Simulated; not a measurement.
The input:

```
crystal:
  lattice:
    - [3.593, 0.0, 0.0]
    - [0.0, 3.593, 0.0]
    - [0.0, 0.0, 3.593]
  atoms:
    - { symbol: Mn, position: [0.0, 0.0, 0.0], spin: 4.0 }
    - { symbol: Ni, position: [0.0, 0.5, 0.5], spin: 1.5 }
    - { symbol: Ni, position: [0.5, 0.0, 0.5], spin: 1.5 }
    - { symbol: Ni, position: [0.5, 0.5, 0.0], spin: 1.5 }
magnetization:
  spin_polarized: true
kpoints:
  mp_grid: { grid: [10, 10, 10] }
  band_path:
    path:
      - [0.0, 0.0, 0.0]
      - [0.0, 0.5, 0.0]
      - [0.5, 0.5, 0.0]
      - [0.0, 0.0, 0.0]
      - [0.5, 0.5, 0.5]
      - [0.0, 0.5, 0.0]
      - [0.5, 0.5, 0.5]
      - [0.5, 0.5, 0.0]
    npoints: 8
scf:
  occupations: { method: fermi_dirac, width: 0.05 }
hamiltonian:
  xc: pbe
  pseudopotentials: { kind: all_electron, datasets: crystal }
output:
  forces: true
  stress: true
  eigenvalues: true
  efg: { contact_densities: true }
```

Predict the main features of the band structure. The path is Γ–X–M–Γ–R–X–R–M.

A metal: 6 spin-up and 5 spin-down bands cross the Fermi level along this path. Bands cross the Fermi level on every line of the path. At M the nearest levels lie 0.43 eV below and 0.87 eV above the Fermi level.

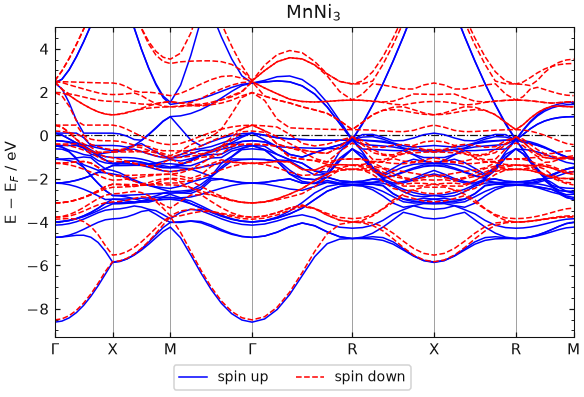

Band structure. Energies are counted from the Fermi level. The path runs straight from each named point to the next.

Run time: the run behind this (4 atoms in its input) took 2 min (wall time) on one thread (processor not recorded). The program was a development build.
